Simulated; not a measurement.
# ZrB: energies, forces and stress near the listed structure

Aim: see how energy, forces, stress and gap of ZrB answer to further strains and shifts, distortions that keep the symmetry, other functionals. Nothing is relaxed unless a step says so.

Program: an electronic-structure code. Level of theory: DFT PBEsol, scalar-relativistic, plane waves, PAW. These are calculated values, not measurements.

2 further runs of the same task are left out: 1 that didn't finish, 1 set aside as unsound or not needed.

**1. The system as given**

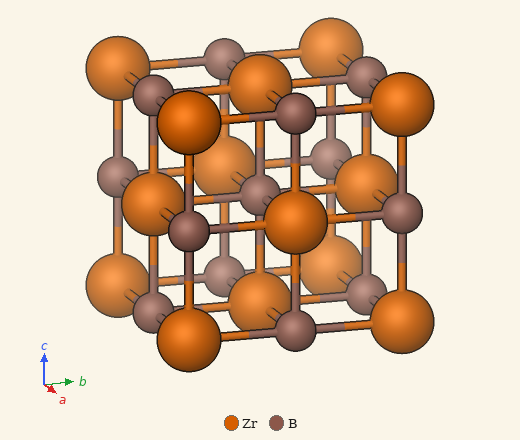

The starting structure, seen slightly off an axis (zirconium orange, boron brown). Atoms on the faces are drawn again on the opposite ones. The cell drawn here is the conventional one.

Coordinates:

```xyz
2
Lattice="0.0000 2.3250 2.3250 2.3250 0.0000 2.3250 2.3250 2.3250 0.0000" Properties=species:S:1:pos:R:3 pbc="T T T"
Zr    0.0000    0.0000    0.0000
B     2.3250    2.3250    2.3250
```

The structure comes from the Crystallography Open Database.

**2. A change within the space group**

The change: strain xx, yy, zz, yz, xz, xy = -0.3, -0.3, -0.3, +0.0, +0.0, +0.0 %.

Input file input.yaml:

```yaml
crystal:
  lattice:
    - [0.0, 2.317188, 2.317188]
    - [2.317188, 0.0, 2.317188]
    - [2.317188, 2.317188, 0.0]
  atoms:
    - { symbol: Zr, position: [0.0, 0.0, 0.0] }
    - { symbol: B, position: [0.5, 0.5, 0.5] }
basis:
  ecutwfc: 420
kpoints:
  mp_grid: { grid: [16, 16, 16] }
hamiltonian:
  xc: pbesol
scf:
  occupations: { method: gaussian, width: 0.1 }
output:
  forces: true
  stress: true
  eigenvalues: true
  write_density: true
  write_potential: true
  elf: true
  volumetric_format: npy
```

Started as:

```bash
dft run input.yaml --threads 1 --pin off --max-ram 1331MiB --backend cpu --events-out ev --progress --plain --runs-dir out
```

Standard output:

```text
Warning: RAYON_NUM_THREADS=1 ignored (pool sized by the plan → 1); use --threads N
Engine: dft, x86_64-unknown-linux-gnu
Pseudopotentials: kind: paw
Pseudopotential: Zr, paw, valence charge 12, recommended cutoff 420 eV (normal), Zr.paw
Pseudopotential: B, paw, valence charge 3, recommended cutoff 420 eV (normal), B.paw
Functional definition: PBEsol
  exchange = pbesol_x
  correlation = pbesol_c
Crystal: 2 atoms, lattice volume = 24.884 Å³
Basis set: ecut = 420 eV, 531 PW (Γ), exchange–correlation on 48×48×48 points (8 copies of the dense FFT grid, shifted against one another)
Bands: 12, of which v1, the nominal top of the filled ones, is band 8 counted from 1 (7 counted from 0)
Symmetry: 48 space group operations
Space group: Fm-3m (ITA 225), of the structure as read, at distance tolerance 2.9e-5 Å
k-points: 145 of 4096
Non-local potential: Zr, projectors of the file, l = 0: 3, l = 1: 2, l = 2: 2, l = 3: 2
Non-local potential: B, projectors of the file, l = 0: 2, l = 1: 2, l = 2: 1
PAW form: soft (Blöchl's): semilocal exchange-correlation on the pseudo side does not see the compensation charge
PAW frozen core: Zr, regenerated for the run's functional, and the local potential with it (the file was generated under x = pbe(κ = 0.804, μ = 0.2195149727645171), c = pbe(β = 0.06672455060314922))
PAW frozen core: B, regenerated for the run's functional, and the local potential with it (the file was generated under x = pbe(κ = 0.804, μ = 0.2195149727645171), c = pbe(β = 0.06672455060314922))
PAW one-centre angular grid: Zr, 590 points (default); XC on 64 Gauss nodes
PAW one-centre angular grid: B, 110 points (default); XC on 64 Gauss nodes
Initial density: superposition of atomic densities (neutral atoms: chi_scale 0, normalization atom), corrected by the library's trained network
Initial wavefunctions: pseudopotential atomic-orbital guess
Functional: x = pbesol(κ = 0.804, μ = 0.12345679012345678), c = pbesol(β = 0.046)
SCF iter   1: F=—  HF=-4281.769494 eV  |F-HF|=—  |Δ(HF+E_count)|=         —  Δρ=6.50e-3  dr2=1.22e-2  ethr=1.77e-3  ⟨swp⟩=5.0  Hψ=8750  notcnv=0
preconditioner: auto → none  [metal: Δε(μ)=0.024 eV  Ē_g=18.347 eV  σ=0.100 eV  W_gap=0.14  n_scr=8 (ndim 8)  ℏωp=26.8 eV  f_vac=0.000  D(μ)=1.09/eV (n_scr^D=14)  sad-step TF]
SCF iter   2: F=—  HF=-4281.766376 eV  |F-HF|=—  |Δ(HF+E_count)|=   3.12e-3  Δρ=3.57e-3  dr2=3.47e-3  ethr=8.15e-5  ⟨swp⟩=1.0  Hψ=2900  notcnv=0
SCF iter   3: F=—  HF=-4281.765257 eV  |F-HF|=—  |Δ(HF+E_count)|=   1.12e-3  Δρ=7.23e-4  dr2=1.93e-4  ethr=2.31e-5  ⟨swp⟩=2.4  Hψ=2318  notcnv=0
SCF iter   4: F=—  HF=-4281.765201 eV  |F-HF|=—  |Δ(HF+E_count)|=   5.65e-5  Δρ=1.46e-4  dr2=5.17e-6  ethr=1.28e-6  ⟨swp⟩=2.1  Hψ=2211  notcnv=0
SCF iter   5: F=—  HF=-4281.765200 eV  |F-HF|=—  |Δ(HF+E_count)|=   1.04e-6  Δρ=2.57e-5  dr2=1.01e-7  ethr=3.44e-8  ⟨swp⟩=2.4  Hψ=2454  notcnv=0
SCF iter   6: F=-4281.765200 eV  HF=-4281.765200 eV  |F-HF|=6.26e-10  |Δ(HF+E_count)|=   2.67e-8  Δρ=2.97e-6  dr2=1.15e-9  ethr=6.67e-10  ⟨swp⟩=8.2  Hψ=8937  notcnv=0
SCF 1 converged in 6 iterations: F = -4281.765200 eV  dr2 = 1.15e-9
SCF converged after 6 iterations
Free energy (F): -4281.765200 eV
Harris-Foulkes:  -4281.765200 eV  (|F-HF|=6.26e-10)
Internal energy: -4281.759774 eV  (E = F + TS)
E sigma→0 (E₀):  -4281.762487 eV
Entropy (-TS):   -0.005425 eV (-2.713 meV/atom)
Fermi energy:    14.633513 eV
--- Per-component energies (eV) ---
  E_band       = -40.120301
  E_kinetic    = 388.919190
  E_local      = -557.832264  (includes V_loc(G=0)·N_el)
  E_nonlocal   = 94.392891
  E_hartree    = 175.888291
  E_xc         = -195.693865
  E_vxc        = -232.717017  (∫ρ·V_xc dr)
  E_paw        = -2975.916638  (= ΣΔE_a)
  E_vpaw       = -84.659088  (= ΣTr[D̂ρ^β])
  E_aug_tail   = 0.000017  (compensation charges beyond the density's cutoff)
  E_ewald      = -1211.697828
  E_core_change = 0.180431  (= ΣΔE_core)
  E_smearing   = -0.005425  (= −TS)
  E_closure    = 0.000000  (closes the sum)
  Σ components = -4281.765200   (vs F -4281.765200, Δ=0.00e0)
--- Forces (eV/Å), atoms counted from 1 ---
  atom   1  Zr    -0.00000000    -0.00000000    -0.00000000
  atom   2  B      0.00000000     0.00000000    -0.00000000
  max |Σ_I F_I| component: 7.23e-31 eV/Å
--- Stress (GPa, compression-positive) ---
       32.224023      -0.000000      -0.000000
       -0.000000      32.224023      -0.000000
       -0.000000      -0.000000      32.224023
  P = ⅓ Tr σ = 32.2240 GPa (322.240 kbar)
--- Band table (eV; the first three rows and the last of 145) ---
  k-point 0: bands = ["-32.0042", "-9.7695", "-9.7695", "-9.7695", "6.2855", "16.5088", "16.5088", "16.5088", "18.3424", "18.3424", "18.4830", "18.4830"]
  k-point 1: bands = ["-31.9994", "-9.8110", "-9.7733", "-9.7733", "6.3955", "16.1679", "16.4661", "16.4661", "17.4432", "17.4432", "18.6628", "19.6394"]
  k-point 2: bands = ["-31.9857", "-9.9274", "-9.7841", "-9.7841", "6.7142", "15.4269", "15.9461", "15.9461", "17.2471", "17.2471", "18.9734", "20.9898"]
  k-point 144: bands = ["-31.8331", "-10.4007", "-10.4007", "-10.1302", "9.1489", "13.6384", "13.6440", "13.6440", "19.8616", "19.8616", "21.6363", "23.0567"]
```

Run time: 7.8 s. Hardware: 1 thread of an x86-64 CPU, shared host; peak memory 0.35 GiB.

Axes a, b and c in the maps are those of this run's conventional cell (a, b, c = 4.634, 4.634, 4.634 Å).

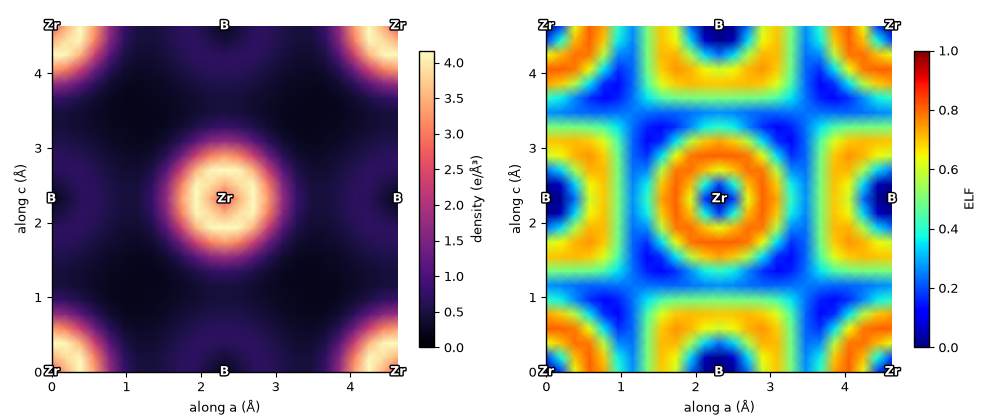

Density (left) and ELF (right) in a lattice plane of the grid's cell (edges 4.63 and 4.63 Å, at 0.000 of the third edge), which holds Zr and B. Only atoms in the plane are labelled. Both are smooth fields of the valence electrons: close to the nuclei they are not physical.

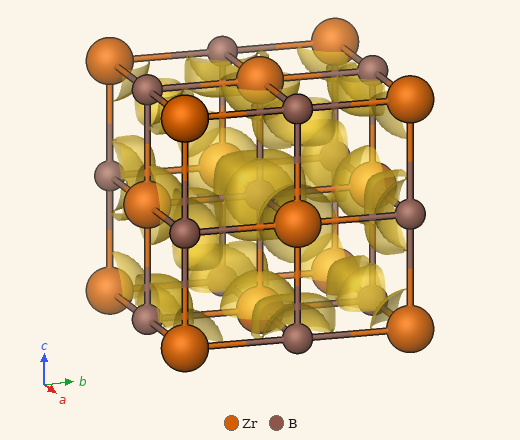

Surface of ELF = 0.70, drawn in one cell.

Maxima of ELF outside the ion cores: 0.76 beside B, off the lines to its neighbours, 0.8 Å from B.

**3. Another functional, on a distorted cell: r2SCAN**

What differs from the listed cell: strain xx, yy, zz, yz, xz, xy = +4.9, +4.9, +4.9, +0.0, +0.0, +0.0 %.

input.yaml: that of step 2 with these lines changed.

```diff
@@ -2,5 +2,5 @@
   lattice:
-    - [0.0, 2.317188, 2.317188]
-    - [2.317188, 0.0, 2.317188]
-    - [2.317188, 2.317188, 0.0]
+    - [0.0, 2.43908775, 2.43908775]
+    - [2.43908775, 0.0, 2.43908775]
+    - [2.43908775, 2.43908775, 0.0]
   atoms:
@@ -9,3 +9,3 @@
 basis:
-  ecutwfc: 420
+  ecutwfc: 500
 kpoints:
@@ -13,3 +13,3 @@
 hamiltonian:
-  xc: pbesol
+  xc: r2scan
 scf:
```

Started as:

```bash
dft run input.yaml --threads 1 --pin off --max-ram 1331MiB --backend cpu --events-out ev --progress --plain --runs-dir out
```

Standard output:

```text
Warning: RAYON_NUM_THREADS=1 ignored (pool sized by the plan → 1); use --threads N
[... 2 set-up lines as earlier in the session ...]
Pseudopotential: Zr, paw, valence charge 12, recommended cutoff 500 eV (meta_gga), Zr.paw
Pseudopotential: B, paw, valence charge 3, recommended cutoff 500 eV (meta_gga), B.paw
Functional definition: r2SCAN
  parameter k0 = 0.174
  parameter k1 = 0.065
  parameter a1 = 4.9479
  exchange = r2scan_x(k0 = k0, k1 = k1, a1 = a1)
  correlation = r2scan_c
Crystal: 2 atoms, lattice volume = 29.021 Å³
Basis set: ecut = 500 eV, 725 PW (Γ), exchange–correlation on 108×108×108 points (64 copies of the dense FFT grid, shifted against one another)
Bands: 12, of which v1, the nominal top of the filled ones, is band 8 counted from 1 (7 counted from 0)
[... 1 set-up line as earlier in the session ...]
Space group: Fm-3m (ITA 225), of the structure as read, at distance tolerance 3.1e-5 Å
k-points: 145 of 4096
[... 3 set-up lines as earlier in the session ...]
PAW frozen core: Zr, regenerated for the run's functional (the file was generated under x = pbe(κ = 0.804, μ = 0.2195149727645171), c = pbe(β = 0.06672455060314922))
PAW frozen core: B, regenerated for the run's functional (the file was generated under x = pbe(κ = 0.804, μ = 0.2195149727645171), c = pbe(β = 0.06672455060314922))
PAW one-centre angular grid: Zr, 590 points (default); XC on 160 Gauss nodes
PAW one-centre angular grid: B, 302 points (default); XC on 160 Gauss nodes
[... 2 set-up lines as earlier in the session ...]
Functional: x = r2scan, c = r2scan; τ floored in thin density (d = 2e-4 eV/Å³)
SCF iter   1: F=—  HF=-4352.426574 eV  |F-HF|=—  |Δ(HF+E_count)|=         —  Δρ=7.71e-3  dr2=2.03e-2  dr2_τ=8.14e-2  ethr=1.77e-3  ⟨swp⟩=5.0  Hψ=8786  notcnv=0
preconditioner: auto → none  [metal: Δε(μ)=0.024 eV  Ē_g=7.753 eV  σ=0.100 eV  W_gap=0.13  n_scr=8 (ndim 8)  ℏωp=18.2 eV  f_vac=0.000  D(μ)=1.20/eV (n_scr^D=14)  sad-step TF]
SCF iter   2: F=—  HF=-4352.460597 eV  |F-HF|=—  |Δ(HF+E_count)|=   3.40e-2  Δρ=4.93e-3  dr2=7.20e-3  dr2_τ=3.07e-4  ethr=1.36e-4  ⟨swp⟩=2.2  Hψ=4127  notcnv=0  defer=52
SCF iter   3: F=—  HF=-4352.460277 eV  |F-HF|=—  |Δ(HF+E_count)|=   3.20e-4  Δρ=1.09e-3  dr2=5.34e-4  dr2_τ=2.82e-5  ethr=4.80e-5  ⟨swp⟩=2.1  Hψ=3101  notcnv=0  defer=52
SCF iter   4: F=—  HF=-4352.460239 eV  |F-HF|=—  |Δ(HF+E_count)|=   3.79e-5  Δρ=1.98e-4  dr2=8.09e-6  dr2_τ=1.24e-6  ethr=3.56e-6  ⟨swp⟩=2.0  Hψ=2174  notcnv=0  defer=52
SCF iter   5: F=—  HF=-4352.460248 eV  |F-HF|=—  |Δ(HF+E_count)|=   8.78e-6  Δρ=6.44e-5  dr2=7.57e-7  dr2_τ=1.07e-7  ethr=5.39e-8  ⟨swp⟩=2.2  Hψ=2725  notcnv=0  defer=52
SCF iter   6: F=-4352.460249 eV  HF=-4352.460249 eV  |F-HF|=2.03e-8  |Δ(HF+E_count)|=   1.09e-6  Δρ=1.57e-5  dr2=5.89e-8  dr2_τ=2.86e-9  ethr=6.67e-10  ⟨swp⟩=10.7  Hψ=12661  notcnv=0
SCF 1 converged in 6 iterations: F = -4352.460249 eV  dr2 = 5.89e-8
SCF converged after 6 iterations
Free energy (F): -4352.460249 eV
Harris-Foulkes:  -4352.460249 eV  (|F-HF|=2.03e-8)
Internal energy: -4352.454124 eV  (E = F + TS)
E sigma→0 (E₀):  -4352.457187 eV
Entropy (-TS):   -0.006125 eV (-3.063 meV/atom)
Fermi energy:    12.395443 eV
--- Per-component energies (eV) ---
  E_band       = -89.309943
  E_kinetic    = 378.985876
  E_local      = -628.518809  (includes V_loc(G=0)·N_el)
  E_nonlocal   = 90.977640
  E_hartree    = 195.146603
  E_xc         = -186.996272
  E_vxc        = -251.974975  (∫ρ·V_xc dr)
  E_paw        = -3050.725905  (= ΣΔE_a)
  E_vpaw       = -83.327623  (= ΣTr[D̂ρ^β])
  E_aug_tail   = 0.000007  (compensation charges beyond the density's cutoff)
  E_vtau       = 14.251997  (kinetic-family band-sum trace: ∫τ·v_τ [+ j·A + Jᵃ·Aᵃ] dr)
  E_ewald      = -1151.140080
  E_core_change = -0.183184  (= ΣΔE_core)
  E_smearing   = -0.006125  (= −TS)
  E_closure    = 0.000000  (closes the sum)
  Σ components = -4352.460249   (vs F -4352.460249, Δ=0.00e0)
--- Forces (eV/Å), atoms counted from 1 ---
  atom   1  Zr    -0.00000000     0.00000000     0.00000000
  atom   2  B      0.00000000    -0.00000000    -0.00000000
  max |Σ_I F_I| component: 4.70e-30 eV/Å
--- Stress (GPa, compression-positive) ---
        3.517809      -0.000000      -0.000000
       -0.000000       3.517809       0.000000
        0.000000       0.000000       3.517809
  P = ⅓ Tr σ = 3.5178 GPa (35.178 kbar)
--- Band table (eV; the first three rows and the last of 145) ---
  k-point 0: bands = ["-36.6733", "-13.7872", "-13.7872", "-13.7872", "3.7395", "14.4113", "14.4113", "14.4113", "15.7357", "15.7357", "16.0332", "16.0332"]
  k-point 1: bands = ["-36.6708", "-13.8117", "-13.7895", "-13.7895", "3.8330", "14.0604", "14.3329", "14.3329", "15.0269", "15.0269", "16.2050", "17.0068"]
  k-point 2: bands = ["-36.6635", "-13.8806", "-13.7962", "-13.7962", "4.1065", "13.3022", "13.7189", "13.7189", "14.9760", "14.9760", "16.4851", "18.2217"]
  k-point 144: bands = ["-36.5827", "-14.1647", "-14.1647", "-14.0047", "6.5347", "11.2518", "11.2518", "11.4373", "17.2318", "17.2318", "18.6473", "19.7606"]
```

Run time: 17 s. Hardware: 1 thread of an x86-64 CPU, shared host; peak memory 0.45 GiB.

The maps below are laid out on this run's own conventional cell (a, b, c = 4.878, 4.878, 4.878 Å).

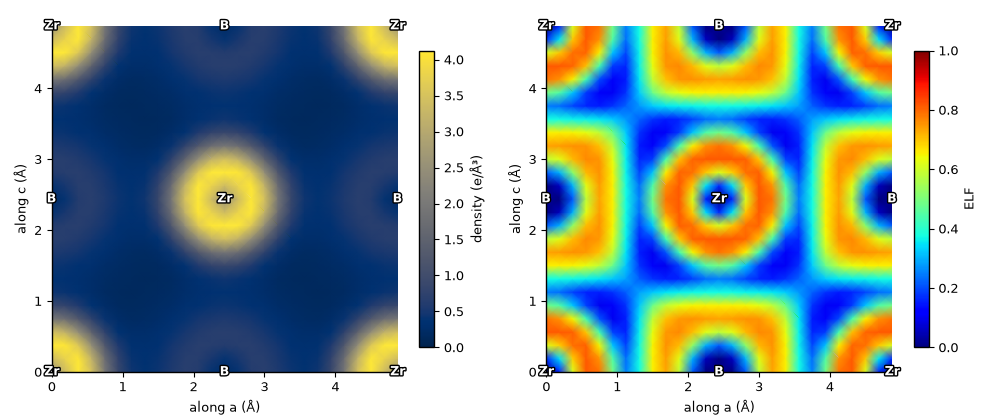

Density (left) and ELF (right) in a lattice plane of the grid's cell (edges 4.88 and 4.88 Å, at 0.000 of the third edge), which holds Zr and B. Only atoms in the plane are labelled. Both are smooth fields of the valence electrons: close to the nuclei they are not physical.

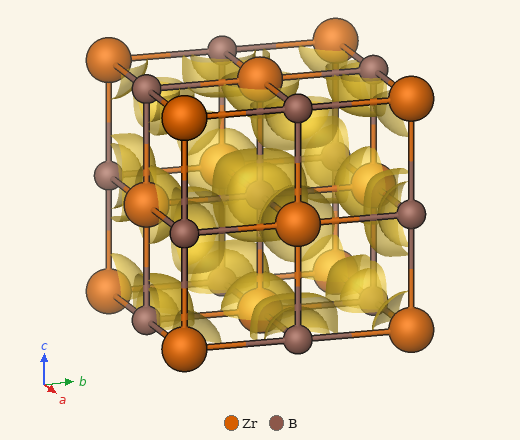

Surface of ELF = 0.71, drawn in one cell.

Outside the cores ELF peaks at 0.77 beside B, off the lines to its neighbours, 0.9 Å from B.

**4. Functional and cell changed: LDA**

What differs from the listed cell: strain xx, yy, zz, yz, xz, xy = +1.9, +1.9, +1.9, +0.0, +0.0, +0.0 %.

Input file input.yaml:

```yaml
crystal:
  lattice:
    - [0.0, 2.3695935, 2.3695935]
    - [2.3695935, 0.0, 2.3695935]
    - [2.3695935, 2.3695935, 0.0]
  atoms:
    - { symbol: Zr, position: [0.0, 0.0, 0.0] }
    - { symbol: B, position: [0.5, 0.5, 0.5] }
basis:
  ecutwfc: 420
kpoints:
  mp_grid: { grid: [16, 16, 16] }
hamiltonian:
  xc: lda
scf:
  occupations: { method: gaussian, width: 0.1 }
output:
  forces: true
  stress: true
  eigenvalues: true
```

Started as:

```bash
dft run input.yaml --threads 1 --pin off --max-ram 1331MiB --backend cpu --events-out ev --progress --plain --runs-dir out
```

Standard output:

```text
Warning: RAYON_NUM_THREADS=1 ignored (pool sized by the plan → 1); use --threads N
[... 4 set-up lines as earlier in the session ...]
Functional definition: SPW92
  exchange = slater_x
  correlation = pw_c
Crystal: 2 atoms, lattice volume = 26.610 Å³
Basis set: ecut = 420 eV, 531 PW (Γ)
Bands: 12, of which v1, the nominal top of the filled ones, is band 8 counted from 1 (7 counted from 0)
[... 1 set-up line as earlier in the session ...]
Space group: Fm-3m (ITA 225), of the structure as read, at distance tolerance 3.0e-5 Å
k-points: 145 of 4096
[... 9 set-up lines as earlier in the session ...]
Functional: x = slater, c = lda
SCF iter   1: F=—  HF=-4227.953148 eV  |F-HF|=—  |Δ(HF+E_count)|=         —  Δρ=5.20e-3  dr2=2.99e-3  ethr=1.77e-3  ⟨swp⟩=5.0  Hψ=8729  notcnv=0
preconditioner: auto → none  [metal: Δε(μ)=0.034 eV  Ē_g=18.040 eV  σ=0.100 eV  W_gap=0.19  n_scr=8 (ndim 8)  ℏωp=26.0 eV  f_vac=0.000  D(μ)=1.12/eV (n_scr^D=14)  sad-step TF]
SCF iter   2: F=—  HF=-4227.952589 eV  |F-HF|=—  |Δ(HF+E_count)|=   5.59e-4  Δρ=3.04e-3  dr2=1.04e-3  ethr=1.99e-5  ⟨swp⟩=1.5  Hψ=3147  notcnv=0
SCF iter   3: F=—  HF=-4227.952384 eV  |F-HF|=—  |Δ(HF+E_count)|=   2.06e-4  Δρ=3.89e-4  dr2=2.79e-5  ethr=6.95e-6  ⟨swp⟩=1.7  Hψ=2060  notcnv=0
SCF iter   4: F=—  HF=-4227.952374 eV  |F-HF|=—  |Δ(HF+E_count)|=   9.27e-6  Δρ=1.29e-4  dr2=1.74e-6  ethr=1.86e-7  ⟨swp⟩=2.6  Hψ=2572  notcnv=0
SCF iter   5: F=—  HF=-4227.952375 eV  |F-HF|=—  |Δ(HF+E_count)|=   9.55e-8  Δρ=6.79e-5  dr2=1.22e-6  ethr=1.16e-8  ⟨swp⟩=2.0  Hψ=2762  notcnv=0
SCF iter   6: F=-4227.952374 eV  HF=-4227.952374 eV  |F-HF|=4.22e-8  |Δ(HF+E_count)|=   4.44e-7  Δρ=1.80e-5  dr2=5.51e-8  ethr=6.67e-10  ⟨swp⟩=2.9  Hψ=6773  notcnv=0
SCF 1 converged in 6 iterations: F = -4227.952374 eV  dr2 = 5.51e-8
SCF converged after 6 iterations
Free energy (F): -4227.952374 eV
Harris-Foulkes:  -4227.952374 eV  (|F-HF|=4.22e-8)
Internal energy: -4227.946758 eV  (E = F + TS)
E sigma→0 (E₀):  -4227.949566 eV
Entropy (-TS):   -0.005616 eV (-2.808 meV/atom)
Fermi energy:    13.415690 eV
--- Per-component energies (eV) ---
  E_band       = -60.011802
  E_kinetic    = 385.199313
  E_local      = -594.700576  (includes V_loc(G=0)·N_el)
  E_nonlocal   = 96.990190
  E_hartree    = 185.134124
  E_xc         = -194.279293
  E_vxc        = -231.025755  (∫ρ·V_xc dr)
  E_paw        = -2921.806628  (= ΣΔE_a)
  E_vpaw       = -86.738075  (= ΣTr[D̂ρ^β])
  E_aug_tail   = 0.000015  (compensation charges beyond the density's cutoff)
  E_ewald      = -1184.900139
  E_core_change = 0.416235  (= ΣΔE_core)
  E_smearing   = -0.005616  (= −TS)
  E_closure    = 0.000000  (closes the sum)
  Σ components = -4227.952374   (vs F -4227.952374, Δ=0.00e0)
--- Forces (eV/Å), atoms counted from 1 ---
  atom   1  Zr    -0.00000000     0.00000000    -0.00000000
  atom   2  B      0.00000000    -0.00000000    -0.00000000
  max |Σ_I F_I| component: 5.09e-31 eV/Å
--- Stress (GPa, compression-positive) ---
       11.371979       0.000000       0.000000
        0.000000      11.371979      -0.000000
       -0.000000       0.000000      11.371979
  P = ⅓ Tr σ = 11.3720 GPa (113.720 kbar)
--- Band table (eV; the first three rows and the last of 145) ---
  k-point 0: bands = ["-33.4859", "-11.3162", "-11.3162", "-11.3162", "5.2662", "15.2260", "15.2260", "15.2260", "16.8956", "16.8956", "17.0741", "17.0741"]
  k-point 1: bands = ["-33.4823", "-11.3484", "-11.3193", "-11.3193", "5.3664", "14.9052", "15.1824", "15.1824", "16.0798", "16.0798", "17.2394", "18.1301"]
  k-point 2: bands = ["-33.4721", "-11.4391", "-11.3280", "-11.3280", "5.6582", "14.2003", "14.6850", "14.6850", "15.9030", "15.9030", "17.5280", "19.3849"]
  k-point 144: bands = ["-33.3595", "-11.8143", "-11.8143", "-11.6009", "8.0856", "12.4089", "12.4089", "12.4656", "18.2955", "18.2955", "19.8498", "21.1528"]
```

It took 6.3 s on 1 thread of an x86-64 CPU, shared host; peak memory 0.35 GiB.

(Continued in part 2 of 2.)
